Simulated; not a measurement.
# TaAgC: what a guessed cell relaxes into, part 2 of 3

Aim: relax a trial structure of TaAgC and see where it ends.

DFT PBE, scalar-relativistic, plane waves, PAW. The steps go on from the part before.

## 3. Coarse relaxation

File input.yaml:

```yaml
crystal:
  lattice:
    - [3.77707087, 0.0, 0.0]
    - [-1.88853543, 3.27103932, 0.0]
    - [0.0, 0.0, 3.69844979]
  atoms:
    - { symbol: Ta, position: [0.0, 0.0, 0.5] }
    - { symbol: Ag, position: [0.66666667, 0.33333333, 0.0] }
    - { symbol: C, position: [0.33333333, 0.66666667, 0.0] }
basis:
  ecutwfc: 420
kpoints:
  mp_grid: { grid: [6, 6, 6] }
hamiltonian:
  xc: pbe
scf:
  occupations: { method: gaussian, width: 0.1 }
  lower_state_search: "off"
output:
  forces: true
  stress: true
  eigenvalues: true
relax:
  adjacent_minimum: "off"
  f_tol: 0.04
  max_steps: 70
  cell: { stress_tol: 0.4 }
```

The run is started by

```
> dft run input.yaml --threads 1 --pin off --max-ram 2560MiB --backend cpu --events-out ev --progress --plain --runs-dir out
```

Standard output:

```text
Warning: RAYON_NUM_THREADS=1 ignored (pool sized by the plan → 1); use --threads N
Engine: dft, x86_64-unknown-linux-gnu
Pseudopotentials: kind: paw
Pseudopotential: Ta, paw, valence charge 13, recommended cutoff 420 eV (normal), Ta.paw
Pseudopotential: Ag, paw, valence charge 19, recommended cutoff 420 eV (normal), Ag.paw
Pseudopotential: C, paw, valence charge 4, recommended cutoff 420 eV (normal), C.paw
Functional definition: PBE
  parameter kappa = 0.804
  parameter beta = 0.06672455060314922
  exchange = pbe_x(kappa = kappa, mu = beta*pi^2/3)
  correlation = pbe_c(beta = beta)
Crystal: 3 atoms, lattice volume = 45.694 Å³
Basis set: ecut = 420 eV, 889 PW (Γ), exchange–correlation on 54×54×50 points (8 copies of the dense FFT grid, shifted against one another)
Bands: 22, of which v1, the nominal top of the filled ones, is band 18 counted from 1 (17 counted from 0)
Symmetry: 12 space group operations
Space group: P-6m2 (ITA 187), of the structure as read, at distance tolerance 3.6e-5 Å
k-points: 28 of 216 (time reversal used)
Non-local potential: Ta, projectors of the file, l = 0: 3, l = 1: 2, l = 2: 2, l = 3: 1
Non-local potential: Ag, projectors of the file, l = 0: 3, l = 1: 2, l = 2: 2, l = 3: 1
Non-local potential: C, projectors of the file, l = 0: 2, l = 1: 2, l = 2: 1
PAW form: soft (Blöchl's): semilocal exchange-correlation on the pseudo side does not see the compensation charge
PAW one-centre angular grid: Ta, 590 points (default); XC on 64 Gauss nodes
PAW one-centre angular grid: Ag, 590 points (default); XC on 64 Gauss nodes
PAW one-centre angular grid: C, 110 points (default); XC on 64 Gauss nodes
Initial density: superposition of atomic densities (neutral atoms: chi_scale 0, normalization atom), corrected by the library's trained network
Initial wavefunctions: pseudopotential atomic-orbital guess
Functional: x = pbe(κ = 0.804, μ = 0.2195149727645171), c = pbe(β = 0.06672455060314922)
SCF iter   1: F=—  HF=-17769.469757 eV  |F-HF|=—  |Δ(HF+E_count)|=         —  Δρ=6.11e-3  dr2=1.10e-2  ethr=1.77e-3  ⟨swp⟩=4.1  Hψ=2256  notcnv=0
preconditioner: auto → Kerker (q_TF=auto, 2.622 Å⁻¹)  [metal: Δε(μ)=0.073 eV  Ē_g=6.908 eV  σ=0.100 eV  W_gap=0.39  n_scr=20 (ndim 8)  ℏωp=24.6 eV  f_vac=0.000  D(μ)=0.68/eV (n_scr^D=0)]
SCF iter   2: F=—  HF=-17769.471228 eV  |F-HF|=—  |Δ(HF+E_count)|=   1.47e-3  Δρ=3.56e-3  dr2=3.73e-3  ethr=3.06e-5  ⟨swp⟩=2.1  Hψ=991  notcnv=0
SCF iter   3: F=—  HF=-17769.471323 eV  |F-HF|=—  |Δ(HF+E_count)|=   9.52e-5  Δρ=8.02e-4  dr2=3.83e-4  ethr=1.04e-5  ⟨swp⟩=2.0  Hψ=861  notcnv=0
SCF iter   4: F=—  HF=-17769.471294 eV  |F-HF|=—  |Δ(HF+E_count)|=   2.92e-5  Δρ=3.21e-4  dr2=5.88e-5  ethr=1.06e-6  ⟨swp⟩=2.0  Hψ=835  notcnv=0
SCF iter   5: F=—  HF=-17769.471270 eV  |F-HF|=—  |Δ(HF+E_count)|=   2.32e-5  Δρ=9.25e-5  dr2=6.31e-6  ethr=1.63e-7  ⟨swp⟩=2.2  Hψ=846  notcnv=0
SCF iter   6: F=—  HF=-17769.471270 eV  |F-HF|=—  |Δ(HF+E_count)|=   5.38e-7  Δρ=6.85e-5  dr2=3.13e-6  ethr=1.75e-8  ⟨swp⟩=2.1  Hψ=888  notcnv=0
SCF iter   7: F=-17769.471269 eV  HF=-17769.471269 eV  |F-HF|=1.76e-8  |Δ(HF+E_count)|=   4.92e-7  Δρ=1.38e-5  dr2=6.94e-8  ethr=2.78e-10  ⟨swp⟩=3.4  Hψ=2540  notcnv=0
SCF 1 converged in 7 iterations: F = -17769.471269 eV  dr2 = 6.94e-8
relax step   1: F+E_penalty+E_count = -17769.47126928 eV  Δ(F+E_penalty+E_count) = +0.000e0 eV  max|allowed force component| = 1.049e-16 eV/Å  Δτ_max = 0.0000 Å  P = -17.191 GPa  Ω = 45.694 Å³  (7 SCF iters, dr2 threshold 1.00e-7 eV, accepted)
Crystal: 3 atoms, lattice volume = 41.423 Å³
Basis set: ecut = 420 eV, 827 PW (Γ), exchange–correlation on 54×54×50 points (8 copies of the dense FFT grid, shifted against one another)
Initial density: handed on by an earlier stage of this run
Initial wavefunctions: those handed on with the density
iter 1 solved again at ethr=7.86e-4 eV; its pass at ethr=3.10e-3 eV (dr2=2.83e-1 eV) is discarded
SCF iter   1: F=—  HF=-17769.845761 eV  |F-HF|=—  |Δ(HF+E_count)|=         —  Δρ=2.09e-2  dr2=2.82e-1  ethr=7.86e-4  ⟨swp⟩=1.0  Hψ=3206  notcnv=0
preconditioner: auto → Resta (q_TF=auto, 2.665 Å⁻¹)  ε∞=13.3  [insulator: Δε(μ)=0.179 eV  Ē_g=7.348 eV  σ=0.100 eV  W_gap=0.73  n_scr=20 (ndim 8)  ℏωp=25.8 eV  f_vac=0.000  D(μ)=0.56/eV (n_scr^D=0)  ε∞_Penn≈13.3]
SCF iter   2: F=—  HF=-17769.797377 eV  |F-HF|=—  |Δ(HF+E_count)|=   4.84e-2  Δρ=7.70e-3  dr2=4.56e-2  ethr=7.84e-4  ⟨swp⟩=2.2  Hψ=910  notcnv=0
preconditioner: auto → Kerker (q_TF=auto, 2.665 Å⁻¹)  [metal: Δε(μ)=0.088 eV  Ē_g=7.471 eV  σ=0.100 eV  W_gap=0.44  n_scr=20 (ndim 8)  ℏωp=25.8 eV  f_vac=0.000  D(μ)=0.61/eV (n_scr^D=0)]
SCF iter   3: F=—  HF=-17769.786699 eV  |F-HF|=—  |Δ(HF+E_count)|=   1.07e-2  Δρ=2.48e-3  dr2=4.38e-3  ethr=1.27e-4  ⟨swp⟩=1.5  Hψ=825  notcnv=0
SCF iter   4: F=—  HF=-17769.785527 eV  |F-HF|=—  |Δ(HF+E_count)|=   1.17e-3  Δρ=5.04e-4  dr2=8.39e-5  ethr=1.22e-5  ⟨swp⟩=1.8  Hψ=950  notcnv=0
SCF iter   5: F=—  HF=-17769.785526 eV  |F-HF|=—  |Δ(HF+E_count)|=   1.45e-6  Δρ=9.47e-5  dr2=4.31e-6  ethr=2.33e-7  ⟨swp⟩=2.1  Hψ=1087  notcnv=0
SCF iter   6: F=-17769.785525 eV  HF=-17769.785525 eV  |F-HF|=4.43e-8  |Δ(HF+E_count)|=   5.71e-7  Δρ=1.89e-5  dr2=1.87e-7  ethr=8.33e-10  ⟨swp⟩=6.1  Hψ=2696  notcnv=0
SCF 2 converged in 6 iterations: F = -17769.785525 eV  dr2 = 1.87e-7
relax step   2: F+E_penalty+E_count = -17769.78552499 eV  Δ(F+E_penalty+E_count) = -3.143e-1 eV  max|allowed force component| = 1.357e-16 eV/Å  Δτ_max = 0.0000 Å  P = -2.862 GPa  Ω = 41.423 Å³  energy of the carried Pulay correction = +4.452e-3 eV  (6 SCF iters, dr2 threshold 3.00e-7 eV, accepted)
Crystal: 3 atoms, lattice volume = 40.321 Å³
Basis set: ecut = 420 eV, 779 PW (Γ), exchange–correlation on 54×54×50 points (8 copies of the dense FFT grid, shifted against one another)
iter 1 solved again at ethr=5.81e-5 eV; its pass at ethr=3.10e-3 eV (dr2=2.09e-2 eV) is discarded
SCF iter   1: F=—  HF=-17769.821153 eV  |F-HF|=—  |Δ(HF+E_count)|=         —  Δρ=5.98e-3  dr2=2.10e-2  ethr=5.81e-5  ⟨swp⟩=1.0  Hψ=3235  notcnv=0
preconditioner: auto → none  [metal: Δε(μ)=0.119 eV  Ē_g=7.680 eV  σ=0.100 eV  W_gap=0.46  n_scr=8 (ndim 8)  ℏωp=26.2 eV  f_vac=0.000  D(μ)=0.55/eV (n_scr^D=0)]
SCF iter   2: F=—  HF=-17769.816047 eV  |F-HF|=—  |Δ(HF+E_count)|=   5.11e-3  Δρ=1.77e-3  dr2=9.07e-4  ethr=5.81e-5  ⟨swp⟩=2.0  Hψ=854  notcnv=0
SCF iter   3: F=—  HF=-17769.815833 eV  |F-HF|=—  |Δ(HF+E_count)|=   2.13e-4  Δρ=5.77e-4  dr2=1.08e-4  ethr=2.52e-6  ⟨swp⟩=2.7  Hψ=1035  notcnv=0
SCF iter   4: F=—  HF=-17769.815837 eV  |F-HF|=—  |Δ(HF+E_count)|=   3.63e-6  Δρ=1.31e-4  dr2=2.83e-6  ethr=3.01e-7  ⟨swp⟩=2.0  Hψ=840  notcnv=0
iter 5 did not close the SCF: its close was put off for the readings that it lacked (scf_convergence_deferred on its scf_iter line)
SCF iter   5: F=-17769.815838 eV  HF=-17769.815838 eV  |F-HF|=7.74e-8  |Δ(HF+E_count)|=   4.90e-7  Δρ=3.23e-5  dr2=1.46e-7  ethr=7.86e-9  ⟨swp⟩=2.2  Hψ=1054  notcnv=0
SCF iter   6: F=-17769.815838 eV  HF=-17769.815838 eV  |F-HF|=8.66e-10  |Δ(HF+E_count)|=   9.51e-8  Δρ=2.76e-6  dr2=2.31e-9  ethr=4.05e-10  ⟨swp⟩=2.1  Hψ=2083  notcnv=0
SCF 3 converged in 6 iterations: F = -17769.815838 eV  dr2 = 2.31e-9
relax step   3: F+E_penalty+E_count = -17769.81583764 eV  Δ(F+E_penalty+E_count) = -3.031e-2 eV  max|allowed force component| = 3.022e-16 eV/Å  Δτ_max = 0.0000 Å  P = +1.731 GPa  Ω = 40.321 Å³  energy of the carried Pulay correction = +5.656e-3 eV  (6 SCF iters, dr2 threshold 3.00e-7 eV, accepted)
Crystal: 3 atoms, lattice volume = 40.487 Å³
Basis set: ecut = 420 eV, 803 PW (Γ), exchange–correlation on 54×54×50 points (8 copies of the dense FFT grid, shifted against one another)
iter 1 solved again at ethr=1.13e-5 eV; its pass at ethr=3.10e-3 eV (dr2=4.05e-3 eV) is discarded
SCF iter   1: F=—  HF=-17769.822258 eV  |F-HF|=—  |Δ(HF+E_count)|=         —  Δρ=3.09e-3  dr2=4.41e-3  ethr=1.13e-5  ⟨swp⟩=1.8  Hψ=3115  notcnv=0
preconditioner: auto → none  [insulator: Δε(μ)=0.317 eV  Ē_g=7.698 eV  σ=0.100 eV  W_gap=0.83  n_scr=8 (ndim 8)  ℏωp=26.1 eV  f_vac=0.000  D(μ)=0.61/eV (n_scr^D=0)  ε∞_Penn≈12.5]
SCF iter   2: F=—  HF=-17769.821043 eV  |F-HF|=—  |Δ(HF+E_count)|=   1.22e-3  Δρ=8.46e-4  dr2=1.13e-4  ethr=1.13e-5  ⟨swp⟩=2.0  Hψ=869  notcnv=0
SCF iter   3: F=—  HF=-17769.821025 eV  |F-HF|=—  |Δ(HF+E_count)|=   1.77e-5  Δρ=3.18e-4  dr2=1.62e-5  ethr=3.13e-7  ⟨swp⟩=2.1  Hψ=895  notcnv=0
SCF iter   4: F=—  HF=-17769.821025 eV  |F-HF|=—  |Δ(HF+E_count)|=   3.52e-8  Δρ=7.51e-5  dr2=7.75e-7  ethr=4.49e-8  ⟨swp⟩=2.4  Hψ=839  notcnv=0
iter 5 did not close the SCF: its close was put off for the readings that it lacked (scf_convergence_deferred on its scf_iter line)
SCF iter   5: F=-17769.821025 eV  HF=-17769.821025 eV  |F-HF|=5.62e-9  |Δ(HF+E_count)|=   5.28e-8  Δρ=8.96e-6  dr2=1.06e-8  ethr=2.15e-9  ⟨swp⟩=2.0  Hψ=1017  notcnv=0
SCF iter   6: F=-17769.821025 eV  HF=-17769.821025 eV  |F-HF|=6.91e-11  |Δ(HF+E_count)|=   6.94e-9  Δρ=1.14e-6  dr2=3.19e-10  ethr=2.94e-11  ⟨swp⟩=1.3  Hψ=1868  notcnv=0
SCF 4 converged in 6 iterations: F = -17769.821025 eV  dr2 = 3.19e-10
relax step   4: F+E_penalty+E_count = -17769.82102529 eV  Δ(F+E_penalty+E_count) = -5.188e-3 eV  max|allowed force component| = 3.454e-16 eV/Å  Δτ_max = 0.0000 Å  P = +0.461 GPa  Ω = 40.487 Å³  energy of the carried Pulay correction = +5.458e-3 eV  (6 SCF iters, dr2 threshold 3.00e-7 eV, accepted)
Crystal: 3 atoms, lattice volume = 40.593 Å³
iter 1 solved again at ethr=4.94e-7 eV; its pass at ethr=3.10e-3 eV (dr2=1.78e-4 eV) is discarded
SCF iter   1: F=—  HF=-17769.821083 eV  |F-HF|=—  |Δ(HF+E_count)|=         —  Δρ=5.51e-4  dr2=2.00e-4  ethr=4.94e-7  ⟨swp⟩=2.0  Hψ=3039  notcnv=0
preconditioner: auto → none  [insulator: Δε(μ)=0.299 eV  Ē_g=7.669 eV  σ=0.100 eV  W_gap=0.83  n_scr=8 (ndim 8)  ℏωp=26.1 eV  f_vac=0.000  D(μ)=0.60/eV (n_scr^D=0)  ε∞_Penn≈12.6]
SCF iter   2: F=—  HF=-17769.821043 eV  |F-HF|=—  |Δ(HF+E_count)|=   3.97e-5  Δρ=1.36e-4  dr2=5.66e-6  ethr=4.94e-7  ⟨swp⟩=2.0  Hψ=865  notcnv=0
SCF iter   3: F=—  HF=-17769.821041 eV  |F-HF|=—  |Δ(HF+E_count)|=   2.04e-6  Δρ=4.25e-5  dr2=9.50e-7  ethr=1.57e-8  ⟨swp⟩=2.0  Hψ=932  notcnv=0
iter 4 did not close the SCF: its close was put off for the readings that it lacked (scf_convergence_deferred on its scf_iter line)
SCF iter   4: F=-17769.821041 eV  HF=-17769.821041 eV  |F-HF|=1.41e-9  |Δ(HF+E_count)|=   2.21e-7  Δρ=6.98e-6  dr2=7.65e-9  ethr=2.64e-9  ⟨swp⟩=2.0  Hψ=868  notcnv=0
iter 5 did not close the SCF: its close was put off for the readings that it lacked (scf_convergence_deferred on its scf_iter line)
SCF iter   5: F=-17769.821041 eV  HF=-17769.821041 eV  |F-HF|=3.57e-10  |Δ(HF+E_count)|=   3.28e-9  Δρ=1.88e-6  dr2=4.98e-10  ethr=2.13e-11  ⟨swp⟩=2.1  Hψ=1051  notcnv=0
SCF iter   6: F=-17769.821041 eV  HF=-17769.821041 eV  |F-HF|=1.46e-11  |Δ(HF+E_count)|=  4.18e-10  Δρ=2.49e-7  dr2=1.91e-11  ethr=1.38e-12  ⟨swp⟩=1.0  Hψ=1846  notcnv=0
SCF 5 converged in 6 iterations: F = -17769.821041 eV  dr2 = 1.91e-11
relax step   5: F+E_penalty+E_count = -17769.82104087 eV  Δ(F+E_penalty+E_count) = -1.559e-5 eV  max|allowed force component| = 2.899e-16 eV/Å  Δτ_max = 0.0000 Å  P = -0.055 GPa  Ω = 40.593 Å³  energy of the carried Pulay correction = +5.341e-3 eV  (6 SCF iters, dr2 threshold 3.00e-7 eV, accepted)
Basis set: ecut = 420 eV, 803 PW (Γ), exchange–correlation on 50×50×48 points (8 copies of the dense FFT grid, shifted against one another)
Initial wavefunctions: pseudopotential atomic-orbital guess (no wavefunctions were taken with the density)
iter 1 solved again at ethr=5.52e-8 eV; its pass at ethr=3.10e-3 eV (dr2=1.99e-5 eV) is discarded
SCF iter   1: F=—  HF=-17769.817679 eV  |F-HF|=—  |Δ(HF+E_count)|=         —  Δρ=3.38e-4  dr2=7.97e-6  ethr=5.52e-8  ⟨swp⟩=3.4  Hψ=4067  notcnv=0
preconditioner: auto → none  [insulator: Δε(μ)=0.302 eV  Ē_g=7.662 eV  σ=0.100 eV  W_gap=0.83  n_scr=8 (ndim 8)  ℏωp=26.1 eV  f_vac=0.000  D(μ)=0.61/eV (n_scr^D=0)  ε∞_Penn≈12.6]
SCF iter   2: F=—  HF=-17769.817716 eV  |F-HF|=—  |Δ(HF+E_count)|=   3.68e-5  Δρ=1.59e-4  dr2=1.53e-6  ethr=2.22e-8  ⟨swp⟩=2.0  Hψ=865  notcnv=0
SCF iter   3: F=—  HF=-17769.817721 eV  |F-HF|=—  |Δ(HF+E_count)|=   4.91e-6  Δρ=3.84e-5  dr2=1.48e-7  ethr=4.24e-9  ⟨swp⟩=2.0  Hψ=878  notcnv=0
SCF iter   4: F=—  HF=-17769.817721 eV  |F-HF|=—  |Δ(HF+E_count)|=   1.95e-7  Δρ=6.24e-6  dr2=3.05e-9  ethr=4.10e-10  ⟨swp⟩=2.0  Hψ=1110  notcnv=0
iter 5 did not close the SCF: its close was put off for the readings that it lacked (scf_convergence_deferred on its scf_iter line)
SCF iter   5: F=-17769.817721 eV  HF=-17769.817721 eV  |F-HF|=1.67e-10  |Δ(HF+E_count)|=   6.67e-9  Δρ=1.25e-6  dr2=2.44e-10  ethr=8.48e-12  ⟨swp⟩=2.0  Hψ=1088  notcnv=0
SCF iter   6: F=-17769.817721 eV  HF=-17769.817721 eV  |F-HF|=3.64e-12  |Δ(HF+E_count)|=  2.36e-10  Δρ=1.27e-7  dr2=2.42e-12  ethr=1.00e-12  ⟨swp⟩=2.0  Hψ=1905  notcnv=0
SCF 6 converged in 6 iterations: F = -17769.817721 eV  dr2 = 2.42e-12
relax step   6: F+E_penalty+E_count = -17769.81772095 eV  Δ(F+E_penalty+E_count) = +3.320e-3 eV  max|allowed force component| = 2.714e-16 eV/Å  Δτ_max = 0.0000 Å  P = -0.131 GPa  Ω = 40.593 Å³  stress off target by 1.98e-1 GPa  SCF on the basis re-selected at this cell (its energy is not comparable with the rows above)  (6 SCF iters)
basis re-selected at this cell: Δ(F+E_penalty+E_count) = +3.320e-3 eV, ΔP = -0.076 GPa vs the last step (what re-selecting the basis moved, of the pressure what is left beyond the Pulay correction that the steps carried, after the strain that the cell walked since its last selection, with what the two solves' SCF thresholds leave and, on support functions, any second-order correction that the steps lacked; it is no measure of the basis error at this ecutwfc). The dense FFT grid was sized anew with the basis: this SCF ran on 25×25×24 points, the steps before it on 27×27×25, so part of this shift can come from that change (see relax.cell in the input reference). This SCF's stress stands 1.98e-1 GPa from its target on what of the cell is left free (relax.cell.stress_tol is 4.00e-1 GPa) and its largest allowed force component is 2.71e-16 eV/Å (relax.f_tol is 4.00e-2 eV/Å): within both
SCF converged after 6 iterations
Free energy (F): -17769.817721 eV
Harris-Foulkes:  -17769.817721 eV  (|F-HF|=3.64e-12)
Internal energy: -17769.814695 eV  (E = F + TS)
E sigma→0 (E₀):  -17769.816208 eV
Entropy (-TS):   -0.003026 eV (-1.009 meV/atom)
Fermi energy:    18.994863 eV
--- Per-component energies (eV) ---
  E_band       = -327.599264
  E_kinetic    = 975.276949
  E_local      = -3083.771803  (includes V_loc(G=0)·N_el)
  E_nonlocal   = 115.652753
  E_hartree    = 1343.248188
  E_xc         = -451.051026
  E_vxc        = -498.364887  (∫ρ·V_xc dr)
  E_paw        = -12392.587290  (= ΣΔE_a)
  E_vpaw       = -522.889131  (= ΣTr[D̂ρ^β])
  E_aug_tail   = 0.000465  (compensation charges beyond the density's cutoff)
  E_ewald      = -4276.582931
  E_smearing   = -0.003026  (= −TS)
  E_closure    = -0.000000  (closes the sum)
  Σ components = -17769.817721   (vs F -17769.817721, Δ=0.00e0)
--- Forces (eV/Å), atoms counted from 1 ---
  atom   1  Ta    -0.00000000    -0.00000000     0.00000000
  atom   2  Ag     0.00000000     0.00000000     0.00000000
  atom   3  C     -0.00000000    -0.00000000     0.00000000
  max |Σ_I F_I| component: 2.59e-16 eV/Å
--- Stress (GPa, compression-positive) ---
       -0.097317       0.000000       0.000000
        0.000000      -0.097317       0.000000
        0.000000       0.000000      -0.197712
  P = ⅓ Tr σ = -0.1308 GPa (-1.308 kbar)
--- Band table (eV; the first three rows and the last of 28) ---
  k-point 0: bands = ["-75.2662", "-50.4494", "-38.7705", "-38.7705", "-38.6388", "-16.8872", "-16.8872", "-16.8239", "5.3648", "10.7858", "10.7858", "11.1134", "12.3631", "12.3631", "16.5465", "16.5465", "16.6606", "17.3791", "19.0636", "20.1080", "20.1080", "21.6879"]
  k-point 1: bands = ["-75.2660", "-50.4481", "-38.7701", "-38.7701", "-38.6416", "-16.8838", "-16.8838", "-16.8709", "5.6529", "10.6819", "10.6819", "11.3168", "12.2442", "12.2442", "15.9952", "16.8960", "16.8960", "17.2977", "19.7026", "19.7026", "19.8499", "21.7546"]
  k-point 2: bands = ["-75.2658", "-50.4455", "-38.7694", "-38.7694", "-38.6473", "-16.9635", "-16.8769", "-16.8769", "6.3180", "10.5272", "10.5272", "11.6850", "11.9403", "11.9403", "14.3073", "17.9137", "17.9137", "19.0778", "19.2720", "19.2720", "20.3916", "20.9123"]
  k-point 27: bands = ["-75.2654", "-50.4412", "-38.7740", "-38.7736", "-38.6522", "-16.9867", "-16.9283", "-16.9169", "7.2883", "11.4118", "11.4323", "11.6289", "12.1077", "13.1052", "14.0067", "14.7554", "15.3769", "16.6888", "20.3615", "20.7349", "22.0553", "22.4992"]
--- Relaxed structure (5 steps of the walk, 5 accepted, 1 SCFs on fresh bases) ---
  F+E_penalty+E_count = -17769.81772095 eV   max|allowed force component| = 2.714e-16 eV/Å   (the final SCF, on the basis selected at the relaxed cell)
  cell:  # Å, volume = 40.5925 Å³
    - [3.736796416236402, -2.855970436201065e-9, 0.0]
    - [-1.868398205644858, 3.2361606266593586, 0.0]
    - [0.0, 0.0, 3.3567322010112917]
  atoms:
    - { symbol: Ta, position: [-3.5148270720294464e-34, 5.88782265374391e-34, 0.49999999999999994] }
    - { symbol: Ag, position: [0.6666666666666665, 0.33333333333333326, 0.0] }
    - { symbol: C, position: [0.33333333333333326, 0.6666666666666665, 0.0] }
```

It took 13 s on 1 thread of Intel Xeon 6975P-C (Granite Rapids), shared host; peak memory 0.37 GiB.

The steps of the relaxation:

| step | energy from step 1 (eV/cell) | largest force component (eV/Å) | pressure (GPa) | volume (Å³) |
| --- | --- | --- | --- | --- |
| 1 | 0.0000 | 0.0000 | -17.19 | 45.69 |
| 2 | -0.3143 | 0.0000 | -2.86 | 41.42 |
| 3 | -0.3446 | 0.0000 | 1.73 | 40.32 |
| 4 | -0.3498 | 0.0000 | 0.46 | 40.49 |
| 5 | -0.3498 | 0.0000 | -0.05 | 40.59 |
| 6 | -0.3465 | 0.0000 | -0.13 | 40.59 |

Step 1 is the start. Step 6 repeats the geometry before it on a plane-wave basis chosen anew for that cell, so its energy need not be comparable with the rows above.

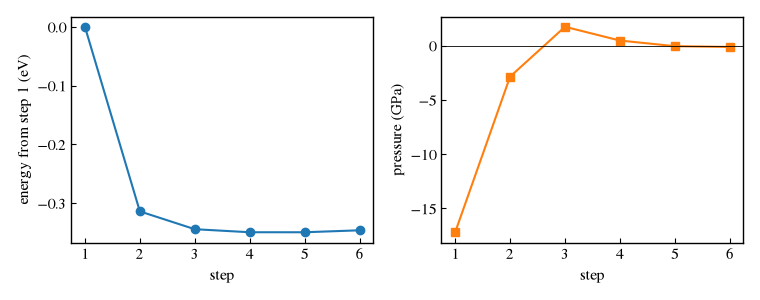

Energy and pressure along the relaxation.

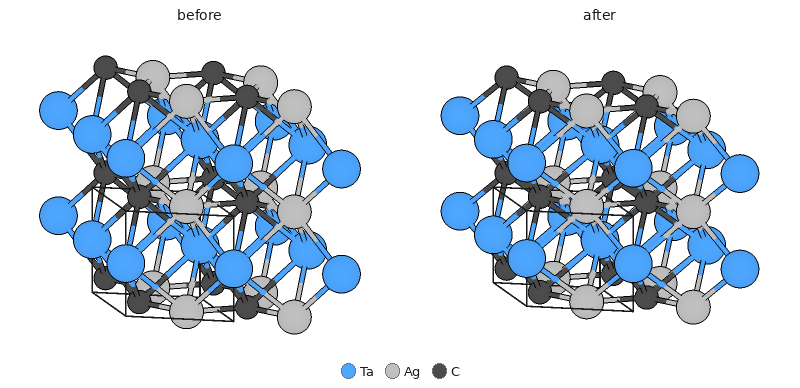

Before and after, at one scale.

|  | before | after | change |
| --- | --- | --- | --- |
| a (Å) | 3.777 | 3.737 | -1.1 % |
| b (Å) | 3.777 | 3.737 | -1.1 % |
| c (Å) | 3.698 | 3.357 | -9.2 % |
| volume (Å³/atom) | 15.23 | 13.53 | -11.2 % |
| shortest distance (Å) | 2.181 | 2.157 | -1.1 % |
| space group (0.01 Å) | P-6m2 | P-6m2 | same |

Forces and stress were held to the start's 12 operations: a distortion of lower symmetry was not tested.

(Continued in part 3 of 3.)
